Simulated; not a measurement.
# How volume shifts the phonons of Rb

Rb in the cubic space group Fm3̄m, a = 7.022 Å. Phonons computed with PBEsol in the unnamed code at this volume V and at 0.97 and 1.03 V.

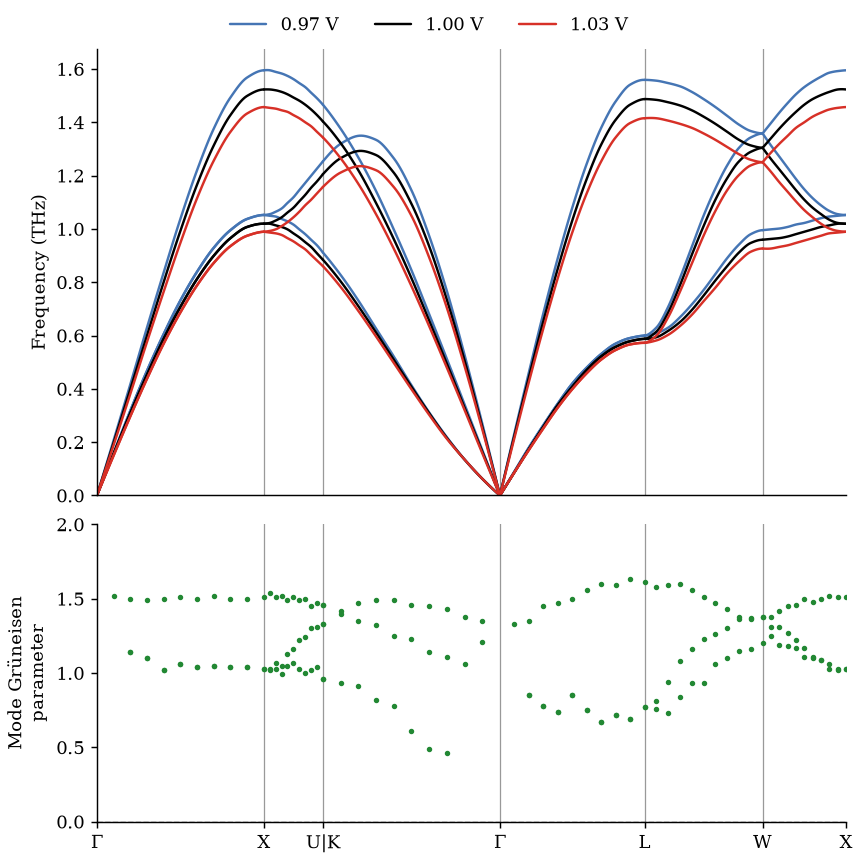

From 97 to 103 % of the volume the highest frequency goes from 1.59 THz to 1.46 THz. Every branch softens as the crystal expands. The lower panel gives the mode Grüneisen parameters, −d ln ω / d ln V, one dot for each branch and wavevector. Their median on this path is 1.17.

This is not the usual form of Rb, which has the space group Im3̄m.

Wall times in the study that this comes from, which may hold more runs than are used here (unnamed code, Rb, 1 atom, cutoff 625.9 eV), all on 4 threads of Arm Neoverse V2, shared host:

| run | level | k-mesh | q-mesh | runs | wall time |
| --- | --- | --- | --- | --- | --- |
| SCF | PBEsol | 4×4×4 | – | 1 | 0.27 s |
| cell relaxation | PBEsol | 10×10×10 | – | 2 | 1.8 to 4.1 s each |
| cell relaxation | PBEsol | 12×12×12 | – | 1 | 4.8 s |
| DFPT phonons | PBEsol | 12×12×12 | 4×4×4 | 3 | 92 to 96 s each |
| SCF | PBEsol | 12×12×12 | – | 3 | 1.1 s each |
| SCF | PBEsol, spin-orbit | 12×12×12 | – | 1 | 2.4 s |
